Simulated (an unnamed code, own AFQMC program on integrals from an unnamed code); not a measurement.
# CH₄Ge (singlet): AFQMC on the coupled-cluster ladder at distance Ge1–C2 = 6.647 Å, 6-31G

Aim: compute CH₄Ge (singlet) with auxiliary-field quantum Monte Carlo on the same integrals as coupled cluster, and set the energies side by side.

The runs use the unnamed code, Gaussian basis, and an in-house AFQMC program on its integrals; all values are calculated; 6-31G, frozen cores.

To be run: PBE (unrestricted); r2SCAN (unrestricted); PBE0 (unrestricted); B3LYP (unrestricted); wB97M-V (unrestricted); B2PLYP (unrestricted); CCSD(T) on RHF; CCSDT(Q) on RHF; Phaseless AFQMC, CISD trial on RHF; UHF; CCSD(T) on UHF; CCSDT(Q) on UHF; Phaseless AFQMC, CISD trial on UHF.

2 further runs of the same task are left out: 2 that didn't finish.

## 1. The geometry

The geometry derives from a PBE0/def2-TZVP stationary point (not a proven minimum). One bond is set to the value named and the two fragments are kept rigid. No spin-orbit coupling is included. The filled d shell of Ge may be among the frozen orbitals whatever the setting's name suggests; the logs give the count.

6 atoms, charge 0, spin multiplicity 1.

Atoms are counted from 1 here; the program's logs count them from 0.

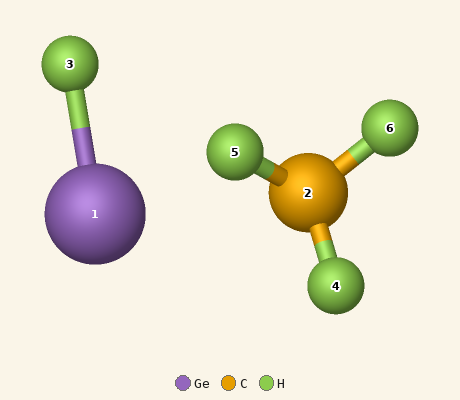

The geometry (germanium purple, carbon amber, hydrogen green); atoms are numbered from 1 in the order of the file.

## 2. PBE (unrestricted)

The input, in.yaml:

```yaml
crystal:
  periodic: [false, false, false]
  atoms:
    - {symbol: Ge, position_ang: [0.000000, -0.404568, 4.599283]}
    - {symbol: C, position_ang: [0.000000, -0.226419, -2.045329]}
    - {symbol: H, position_ang: [0.000000, 1.190525, 4.731287]}
    - {symbol: H, position_ang: [0.000000, -1.219893, -2.493390]}
    - {symbol: H, position_ang: [0.876161, 0.330177, -2.395925]}
    - {symbol: H, position_ang: [-0.876161, 0.330177, -2.395925]}
basis:
  gaussian: {orbitals: 6-31G}
magnetization: {spin_polarized: true, initial_magnetization: 0}
hamiltonian: {xc: {name: PBE}}
output: {orbitals: {seedname: orbitals}}
```

The run is started by

```bash
$ dft run in.yaml --threads 1 --pin off --events-out ev --progress --plain --max-ram 1382MiB
```

Log:

```text
Functional definition: PBE
  name "PBE"
  cite "Perdew, Burke & Ernzerhof, Phys. Rev. Lett. 77, 3865 (1996) doi:10.1103/PhysRevLett.77.3865"
  parent pbe
  parameter kappa = 0.804
  parameter beta = 0.06672455060314922
  exchange = pbe_x(kappa = kappa, mu = beta*pi^2/3)
  correlation = pbe_c(beta = beta)
505 factors; integrals over basis functions are off by at most 6.0e-4 eV
mean field evaluation 1: about -57579.0362 eV, gradient 4.4e1 eV
mean field evaluation 2: about -57330.9356 eV, gradient 8.1e1 eV
mean field evaluation 4: about -57582.3934 eV, gradient 2.4e1 eV
mean field evaluation 8: about -57585.7528 eV, gradient 2.3e1 eV
mean field evaluation 16: about -57594.5575 eV, gradient 1.6e-5 eV
mean field evaluation 32: about -57595.5437 eV, gradient 1.8e-1 eV
mean field evaluation 64: about -57595.5118 eV, gradient 1.2e0 eV
mean field evaluation 96: about -57595.5433 eV, gradient 8.0e-6 eV
mean field -57595.54962629 eV, -2116.5974091006 hartree, gradient 4.4e-7 eV, S^2 1.003077; 8 other end points of the search recorded, 0 dependent functions left out
reference -57595.54966548 eV, -2116.5974105406 hartree; 21, 21 occupied and 25, 25 virtual orbitals, 505 factors
Total energy: -57595.54966548 eV, -2116.5974105406 hartree
```

Run time: 8 s. Hardware: 1 thread of Intel Xeon Platinum 8259CL at 2.50GHz (Skylake/Cascade Lake), shared host.

From the report: ⟨S²⟩ of the determinant 1.003 (pure singlet: 0.00). The determinant is far from a pure spin state, so its energy mixes those of several spin states (harmless only where they are near-degenerate, as at dissociation).

## 3. r2SCAN (unrestricted)

in.yaml, as its differences from that of step 2:

```diff
@@ -12,3 +12,2 @@
 magnetization: {spin_polarized: true, initial_magnetization: 0}
-hamiltonian: {xc: {name: PBE}}
-output: {orbitals: {seedname: orbitals}}
+hamiltonian: {xc: {name: r2SCAN}}
```

Same command.

Log (excerpt; [...] marks lines left out):

```text
Functional definition: r2SCAN
  name "r2SCAN"
  cite "Furness, Kaplan, Ning, Perdew & Sun, J. Phys. Chem. Lett. 11, 8208 (2020) doi:10.1021/acs.jpclett.0c02405"
  cite "Furness, Kaplan, Ning, Perdew & Sun, J. Phys. Chem. Lett. 11, 9248 (2020) doi:10.1021/acs.jpclett.0c03077"
  parent r2scan
[...]
505 factors; integrals over basis functions are off by at most 6.0e-4 eV
[...]
mean field -57604.62189355 eV, -2116.9308087730 hartree, gradient 7.0e-6 eV, S^2 1.005382; 10 other end points of the search recorded, 0 dependent functions left out
reference -57604.62190911 eV, -2116.9308093447 hartree; 21, 21 occupied and 25, 25 virtual orbitals, 505 factors
Total energy: -57604.62190911 eV, -2116.9308093447 hartree
```

Wall time 19 s (1 thread of Intel Xeon Platinum 8259CL at 2.50GHz (Skylake/Cascade Lake), shared host).

From the report: ⟨S²⟩ of the determinant 1.005 (pure singlet: 0.00). The determinant is far from a pure spin state, so its energy mixes those of several spin states (harmless only where they are near-degenerate, as at dissociation).

## 4. PBE0 (unrestricted)

in.yaml, as its differences from that of step 3:

```diff
@@ -12,2 +12,3 @@
 magnetization: {spin_polarized: true, initial_magnetization: 0}
-hamiltonian: {xc: {name: r2SCAN}}
+hamiltonian: {xc: {name: PBE0}}
+output: {orbitals: {seedname: orbitals}}
```

The command is unchanged.

Log (excerpt; [...] marks lines left out):

```text
Functional definition: PBE0
  name "PBE0"
  cite "Adamo & Barone, J. Chem. Phys. 110, 6158 (1999) doi:10.1063/1.478522"
  cite "Perdew, Burke & Ernzerhof, Phys. Rev. Lett. 77, 3865 (1996) doi:10.1103/PhysRevLett.77.3865"
  parent pbe
[...]
505 factors; integrals over basis functions are off by at most 6.0e-4 eV
[...]
mean field -57597.48206756 eV, -2116.6684250071 hartree, gradient 5.2e-6 eV, S^2 1.003842; 9 other end points of the search recorded, 0 dependent functions left out
reference -57597.48209698 eV, -2116.6684260885 hartree; 21, 21 occupied and 25, 25 virtual orbitals, 505 factors
Total energy: -57597.48209698 eV, -2116.6684260885 hartree
```

Run time: 9 s. Hardware: 1 thread of Intel Xeon Platinum 8259CL at 2.50GHz (Skylake/Cascade Lake), shared host.

From the report: ⟨S²⟩ of the determinant 1.004 (pure singlet: 0.00). The determinant is far from a pure spin state, so its energy mixes those of several spin states (harmless only where they are near-degenerate, as at dissociation).

## 5. B3LYP (unrestricted)

in.yaml, as its differences from that of step 4:

```diff
@@ -12,3 +12,2 @@
 magnetization: {spin_polarized: true, initial_magnetization: 0}
-hamiltonian: {xc: {name: PBE0}}
-output: {orbitals: {seedname: orbitals}}
+hamiltonian: {xc: {name: B3LYP}}
```

The command is unchanged.

Log (excerpt; [...] marks lines left out):

```text
Functional definition: B3LYP
  name "B3LYP"
  cite "Stephens, Devlin, Chabalowski & Frisch, J. Phys. Chem. 98, 11623 (1994) doi:10.1021/j100096a001"
  cite "Becke, Phys. Rev. A 38, 3098 (1988) doi:10.1103/PhysRevA.38.3098"
  cite "Lee, Yang & Parr, Phys. Rev. B 37, 785 (1988) doi:10.1103/PhysRevB.37.785"
  cite "Vosko, Wilk & Nusair, Can. J. Phys. 58, 1200 (1980) doi:10.1139/p80-159"
[...]
505 factors; integrals over basis functions are off by at most 6.0e-4 eV
[...]
mean field -57607.59541271 eV, -2117.0400835864 hartree, gradient 3.2e-6 eV, S^2 1.002892; 7 other end points of the search recorded, 0 dependent functions left out
reference -57607.59566948 eV, -2117.0400930227 hartree; 21, 21 occupied and 25, 25 virtual orbitals, 505 factors
Total energy: -57607.59566948 eV, -2117.0400930227 hartree
```

It took 8.5 s on 1 thread of Intel Xeon Platinum 8259CL at 2.50GHz (Skylake/Cascade Lake), shared host.

From the report: ⟨S²⟩ of the determinant 1.003 (pure singlet: 0.00). The determinant is far from a pure spin state, so its energy mixes those of several spin states (harmless only where they are near-degenerate, as at dissociation).

## 6. wB97M-V (unrestricted)

in.yaml, as its differences from that of step 5:

```diff
@@ -12,2 +12,3 @@
 magnetization: {spin_polarized: true, initial_magnetization: 0}
-hamiltonian: {xc: {name: B3LYP}}
+hamiltonian: {xc: {name: wB97M-V}}
+output: {orbitals: {seedname: orbitals}}
```

The command is unchanged.

Log (excerpt; [...] marks lines left out):

```text
Functional definition: wB97M-V
  name "wB97M-V"
  cite "Mardirossian & Head-Gordon, J. Chem. Phys. 144, 214110 (2016) doi:10.1063/1.4952647"
  cite "Becke, J. Chem. Phys. 107, 8554 (1997) doi:10.1063/1.475007"
  cite "Vydrov & Van Voorhis, J. Chem. Phys. 133, 244103 (2010) doi:10.1063/1.3521275"
  # Of w^i u^j: cxij and so on, Table III.
[...]
  gx(w, u) = 1 - cx + cx01*u + cx10*w
  gss(w, u) = css00 + css04*u^4 + css10*w + css20*w^2 + css43*w^4*u^3
  gos(w, u) = cos00 + cos10*w + (cos20 + cos21*u)*w^2 + (cos60 + cos61*u)*w^6
[...]
      + integral(e_c_pw_mod_opposite_spin*gos(b97_w_opposite, b97_u_opposite)) + vv10(b, c)
505 factors; integrals over basis functions are off by at most 6.0e-4 eV
155 factors; integrals over basis functions are off by at most 4.5e-5 eV
[...]
mean field -57601.91724831 eV, -2116.8314148935 hartree, gradient 2.0e-6 eV, S^2 1.003167; 6 other end points of the search recorded, 0 dependent functions left out
reference -57601.91729422 eV, -2116.8314165808 hartree; 21, 21 occupied and 25, 25 virtual orbitals, 505 factors
Total energy: -57601.91729422 eV, -2116.8314165808 hartree
```

It took 46 s on 1 thread of Intel Xeon Platinum 8259CL at 2.50GHz (Skylake/Cascade Lake), shared host; peak memory 0.25 GiB.

From the report: ⟨S²⟩ of the determinant 1.003 (pure singlet: 0.00). The determinant is far from a pure spin state, so its energy mixes those of several spin states (harmless only where they are near-degenerate, as at dissociation).

## 7. B2PLYP (unrestricted)

in.yaml, as its differences from that of step 6:

```diff
@@ -12,3 +12,3 @@
 magnetization: {spin_polarized: true, initial_magnetization: 0}
-hamiltonian: {xc: {name: wB97M-V}}
-output: {orbitals: {seedname: orbitals}}
+hamiltonian: {xc: {name: B2PLYP}}
+correlation: {electrons: outside_noble_gas}
```

Launched as before.

Log (excerpt; [...] marks lines left out):

```text
Functional definition: B2PLYP
  name "B2PLYP"
  cite "Grimme, J. Chem. Phys. 124, 034108 (2006) doi:10.1063/1.2148954"
  cite "Becke, Phys. Rev. A 38, 3098 (1988) doi:10.1103/PhysRevA.38.3098"
  cite "Lee, Yang & Parr, Phys. Rev. B 37, 785 (1988) doi:10.1103/PhysRevB.37.785"
[...]
505 factors; integrals over basis functions are off by at most 6.0e-4 eV
[...]
mean field -57591.72313232 eV, -2116.4567880407 hartree, gradient 2.0e-9 eV, S^2 1.004898; 8 other end points of the search recorded, 0 dependent functions left out
15 core orbitals not correlated: weight in the atoms' cores, before any rotation towards them, 0.998 or more for the frozen orbitals, at most 0.001 for the correlated occupied ones
reference -57591.72329472 eV, -2116.4567940090 hartree; 6, 6 occupied and 25, 25 virtual orbitals, 505 factors
second order -3.67319619 eV of doubles, -0.00000000 eV of singles
Total energy: -57592.71505770 eV, -2116.4932406260 hartree
```

Run time: 13 s. Hardware: 1 thread of Intel Xeon Platinum 8259CL at 2.50GHz (Skylake/Cascade Lake), shared host.

From the report: ⟨S²⟩ of the determinant 1.005 (pure singlet: 0.00). The determinant is far from a pure spin state, so its energy mixes those of several spin states (harmless only where they are near-degenerate, as at dissociation).

## 8. CCSD(T) on RHF

in.yaml, as its differences from that of step 7:

```diff
@@ -11,4 +11,3 @@
   gaussian: {orbitals: 6-31G}
-magnetization: {spin_polarized: true, initial_magnetization: 0}
-hamiltonian: {xc: {name: B2PLYP}}
-correlation: {electrons: outside_noble_gas}
+magnetization: {spin_polarized: false}
+correlation: {method: ccsd_t, electrons: outside_noble_gas, hamiltonian_folder: ham}
```

The command is unchanged.

Log (excerpt; [...] marks lines left out):

```text
Functional definition: HF
  name "HF"
  cite "Fock, Z. Phys. 61, 126 (1930) doi:10.1007/BF01340294"
  parent pbe
[...]
505 factors; integrals over basis functions are off by at most 6.0e-4 eV
[...]
mean field -57549.54216188 eV, -2114.9066659685 hartree, gradient 2.8e-6 eV, S^2 0.000000; 8 other end points of the search recorded, 0 dependent functions left out; unrestricted orbitals would lower it
[...]
determinant -57549.54216188 eV, -2114.9066659685 hartree, with singles and doubles -57556.77220392 eV, -2115.1723651126 hartree
determinant -57549.42426331 eV, -2114.9023332758 hartree, with singles and doubles -57556.72138888 eV, -2115.1704976944 hartree
determinant -57547.17079394 eV, -2114.8195198038 hartree, with no singles and doubles
determinant -57549.54216188 eV, -2114.9066659685 hartree, with singles and doubles -57557.82084629 eV, -2115.2109020090 hartree
determinant -57549.42426331 eV, -2114.9023332758 hartree, with singles and doubles -57557.81900893 eV, -2115.2108344871 hartree
unrestricted determinant -57554.35054042 eV, -2115.0833706203 hartree, S^2 1.0119
15 core orbitals not correlated: weight in the atoms' cores, before any rotation towards them, 0.999 or more for the frozen orbitals, at most 0.000 for the correlated occupied ones
reference -57549.54216188 eV, -2114.9066659685 hartree; 6, 6 occupied and 25, 25 virtual orbitals, 505 factors
second order -8.26976307 eV of doubles, -0.00000000 eV of singles
cycle   1  -5.13005996 eV  change    -1.5e0 eV  update   1.6e-1
[...]
cycle  19  -8.27869095 eV  change    7.3e-7 eV  update   1.1e-6
perturbative correction -0.72550124 eV, -0.0266616789 hartree
WARN: these amplitudes may be one of several solutions (largest doubles amplitude 0.93, level shift 11.04 eV)
Total energy: -57558.54635408 eV, -2115.2375639283 hartree
```

It took 8 s on 1 thread of Intel Xeon Platinum 8259CL at 2.50GHz (Skylake/Cascade Lake), shared host.

From the report: correlation -9.0042 eV; T1 0.044; largest double amplitude 0.93. The report flags that the cluster equations may have other roots.

This run also writes the integrals to the folder ham.

## 9. CCSDT(Q) on RHF

in.yaml, as its differences from that of step 8:

```diff
@@ -12,2 +12,2 @@
 magnetization: {spin_polarized: false}
-correlation: {method: ccsd_t, electrons: outside_noble_gas, hamiltonian_folder: ham}
+correlation: {method: ccsdt_q, electrons: outside_noble_gas}
```

Launched as before.

Log (excerpt; [...] marks lines left out):

```text
Functional definition: HF
  name "HF"
  cite "Fock, Z. Phys. 61, 126 (1930) doi:10.1007/BF01340294"
  parent pbe
[...]
799 factors; integrals over basis functions are off by at most 7.9e-8 eV
[...]
mean field -57549.54225433 eV, -2114.9066693657 hartree, gradient 1.5e-6 eV, S^2 0.000000; 8 other end points of the search recorded, 0 dependent functions left out; unrestricted orbitals would lower it
[...]
determinant -57549.54225433 eV, -2114.9066693657 hartree, with singles and doubles -57556.77237141 eV, -2115.1723712677 hartree
determinant -57549.42437795 eV, -2114.9023374888 hartree, with singles and doubles -57556.72156955 eV, -2115.1705043340 hartree
determinant -57547.17092829 eV, -2114.8195247412 hartree, with no singles and doubles
determinant -57549.54225433 eV, -2114.9066693657 hartree, with singles and doubles -57557.82102226 eV, -2115.2109084756 hartree
determinant -57549.42437795 eV, -2114.9023374888 hartree, with singles and doubles -57557.81918310 eV, -2115.2108408877 hartree
unrestricted determinant -57554.35065385 eV, -2115.0833747888 hartree, S^2 1.0119
15 core orbitals not correlated: weight in the atoms' cores, before any rotation towards them, 0.999 or more for the frozen orbitals, at most 0.000 for the correlated occupied ones
reference -57549.54225433 eV, -2114.9066693657 hartree; 6, 6 occupied and 25, 25 virtual orbitals, 799 factors
second order -8.26994646 eV of doubles, -0.00000000 eV of singles
cycle   1  -5.13015184 eV  change    -1.5e0 eV  update   1.6e-1
[...]
cycle  29  -8.67553528 eV  change   -6.6e-7 eV  update   8.7e-8
perturbative correction 0.00074183 eV, 0.0000272619 hartree
WARN: these amplitudes may be one of several solutions (largest doubles amplitude 1.01, level shift 11.04 eV)
Total energy: -57558.21704777 eV, -2115.2254621449 hartree
```

Run time: 20 s. Hardware: 1 thread of Intel Xeon Platinum 8259CL at 2.50GHz (Skylake/Cascade Lake), shared host.

From the report: correlation -8.6748 eV; T1 0.047; largest double amplitude 1.01. The report flags that the cluster equations may have other roots.

## 10. Phaseless AFQMC, CISD trial on RHF

It reads the integrals that the CCSD(T) run on this determinant wrote.

The run is started by

```bash
$ afqmc ham --method phaseless --trial cisd --walkers 60 --populations 1 --least-time 40 --time-step 0.005 --steps-per-block 50 --equilibration-blocks 40 --max-blocks 300 --target-error 0.00084 --factor-cut 1e-05 --seed 6670 --release-times 0.24,0.51,0.99,1.62,2.4 --release-step 0.03 --release-every 4 --taylor-order 6
```

Log:

```text
orbitals 31  electrons 6 6  factors 205 of 505
reference energy -2114.90666597 Eh
CCSD correlation -0.30423626 Eh in 15 cycles, weight of the determinant in the CISD state 0.4963
energy of the start -2115.210902 Eh
 block  time / (1/Eh)  mean weight  energy / Eh
     1     0.250  0.9990  -2115.202928
     2     0.500  0.9999  -2115.201010
     3     0.750  0.9968  -2115.201734
     4     1.000  0.9990  -2115.201075
     5     1.250  1.0006  -2115.205032
     6     1.500  0.9996  -2115.207257
     7     1.750  1.0009  -2115.209775
     8     2.000  0.9996  -2115.212650
     9     2.250  1.0001  -2115.209405
    10     2.500  1.0010  -2115.207732
    17     4.250  0.9997  -2115.220911
    25     6.250  0.9989  -2115.232738
    33     8.250  1.0005  -2115.224981
    41    10.250  1.0000  -2115.210800
    49    12.250  0.9964  -2115.232892
    57    14.250  1.0007  -2115.226609
    65    16.250  0.9994  -2115.222775
    73    18.250  1.0006  -2115.226446
    81    20.250  0.9996  -2115.200898
    89    22.250  1.0007  -2115.197622
    97    24.250  1.0007  -2115.206693
   105    26.250  0.9989  -2115.219661
   113    28.250  1.0010  -2115.214665
   121    30.250  0.9991  -2115.206457
   129    32.250  0.9994  -2115.204587
   137    34.250  1.0005  -2115.237864
   145    36.250  1.0002  -2115.233070
   153    38.250  0.9975  -2115.206199
   161    40.250  0.9993  -2115.220306
   169    42.250  1.0010  -2115.237672
   177    44.250  0.9994  -2115.171154
   185    46.250  1.0006  -2115.213638
   193    48.250  0.9999  -2115.194772
   201    50.250  1.0000  -2115.179431
   209    52.250  1.0021  -2115.222183
   217    54.250  0.9981  -2115.193035
   225    56.250  0.9987  -2115.219403
   233    58.250  1.0002  -2115.223252
   241    60.250  1.0004  -2115.246005
   249    62.250  0.9985  -2115.217825
   257    64.250  1.0012  -2115.185718
   265    66.250  0.9993  -2115.219205
   273    68.250  1.0000  -2115.230467
   281    70.250  1.0014  -2115.210621
   289    72.250  0.9992  -2115.201440
   297    74.250  0.9985  -2115.215171
   305    76.250  1.0000  -2115.226962
   313    78.250  1.0009  -2115.212946
   321    80.250  1.0015  -2115.213131
   329    82.250  1.0003  -2115.175695
   337    84.250  1.0013  -2115.267314
blocks merged  error / Eh  count
     1  0.001211  300
     2  0.001478  150
     4  0.001856  75
     8  0.002238  37
    16  0.002359  18
    32  0.002779  9
released: time / (1/Eh)  energy / Eh  error  mean overlap
  0.24  -2115.215369  0.002754  1.0037
  0.51  -2115.217602  0.002145  1.0087
  0.99  -2115.220063  0.002769  1.0054
  1.62  -2115.220963  0.002511  1.0094
  2.40  -2115.225427  0.002735  1.0184
energy -2115.215317 +/- 0.002359 Eh
```

Energy -57557.9410 ± 0.0642 eV. Caveats: constraint bias not in the error; error above the target; other roots.

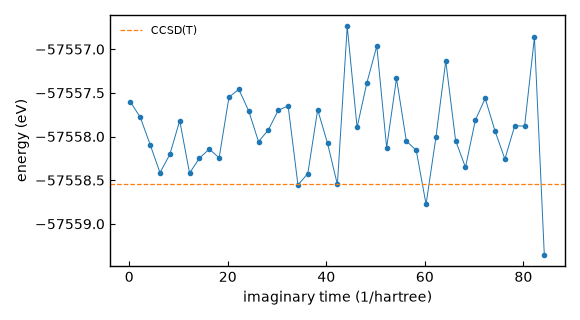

Block energies along the walk.

## 11. UHF

in.yaml, as its differences from that of step 9:

```diff
@@ -11,3 +11,4 @@
   gaussian: {orbitals: 6-31G}
-magnetization: {spin_polarized: false}
-correlation: {method: ccsdt_q, electrons: outside_noble_gas}
+magnetization: {spin_polarized: true, initial_magnetization: 0}
+hamiltonian: {xc: hf}
+output: {orbitals: {seedname: orbitals}}
```

The run is started by

```bash
$ dft run in.yaml --threads 1 --pin off --events-out ev --progress --plain --max-ram 1382MiB
```

Log (excerpt; [...] marks lines left out):

```text
Functional definition: HF
  name "HF"
  cite "Fock, Z. Phys. 61, 126 (1930) doi:10.1007/BF01340294"
  parent pbe
[...]
505 factors; integrals over basis functions are off by at most 6.0e-4 eV
[...]
mean field -57554.35054042 eV, -2115.0833706205 hartree, gradient 4.8e-6 eV, S^2 1.011904; 3 other end points of the search recorded, 0 dependent functions left out
reference -57554.35054042 eV, -2115.0833706205 hartree; 21, 21 occupied and 25, 25 virtual orbitals, 505 factors
Total energy: -57554.35054042 eV, -2115.0833706205 hartree
```

It took 2.9 s on 1 thread of Intel Xeon Platinum 8259CL at 2.50GHz (Skylake/Cascade Lake), shared host.

From the report: ⟨S²⟩ of the determinant 1.012 (pure singlet: 0.00). The determinant is far from a pure spin state, so its energy mixes those of several spin states (harmless only where they are near-degenerate, as at dissociation).

(Part 1 of 2 ends here.)
